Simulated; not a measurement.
# The band structure of MoSe₂ by LDA, PBEsol and r²SCAN

A single layer of MoSe₂ with a hexagonal cell, 3.3 Å from its lowest to its highest nuclei; a = 3.267 Å in the plane. The same cell and path were run with LDA, PBEsol and r²SCAN. Each set has its zero at its own valence-band top.

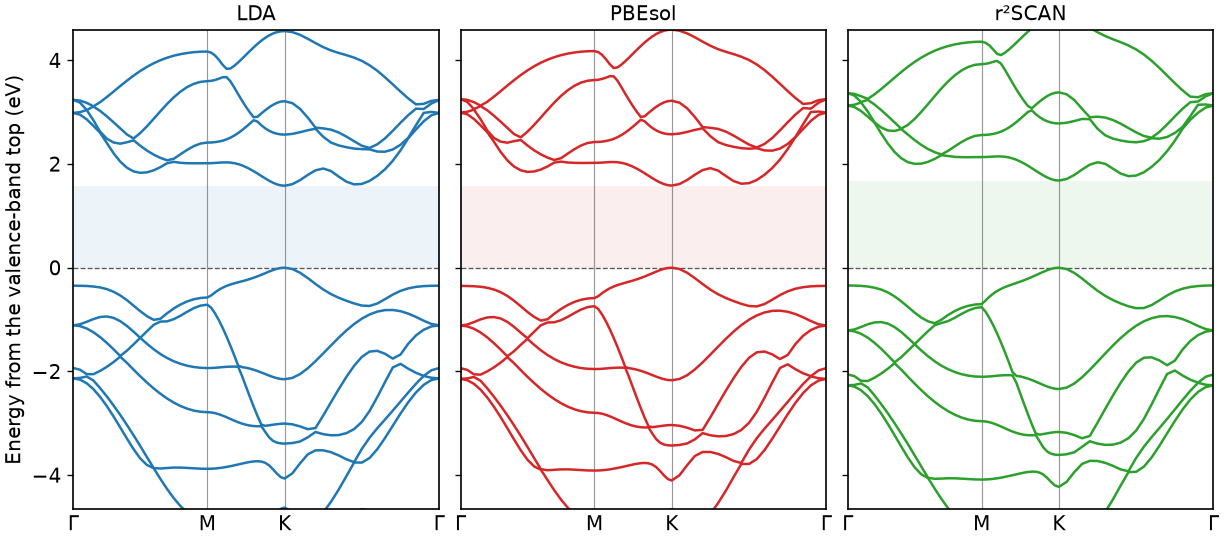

| functional | gap on the path (eV) | smallest vertical gap (eV) | valence top | conduction bottom |
| --- | --- | --- | --- | --- |
| LDA | 1.58 | 1.58 | K | K |
| PBEsol | 1.58 | 1.58 | K | K |
| r²SCAN | 1.68 | 1.68 | K | K |

r²SCAN gives the widest gap on this path, 1.68 eV, and LDA the narrowest, 1.58 eV: 0.10 eV apart. Both band edges stay at the same points. The run leaves out spin–orbit coupling, which splits some of these bands by up to a few tenths of an eV.

Values given without a source come from calculations.

Run times and hardware (SCF, optical response and bands, MoSe2, 3 atoms, k-mesh 9×9×1, dense mesh 21×21×1), all on 4 threads of Intel Xeon at 2.50GHz (Skylake/Cascade Lake), shared host:

| level | cutoff | wall time |
| --- | --- | --- |
| PBEsol | 420 eV | 75 s |
| LDA | 420 eV | 74 s |
| r2SCAN | 500 eV | 2.1 min |
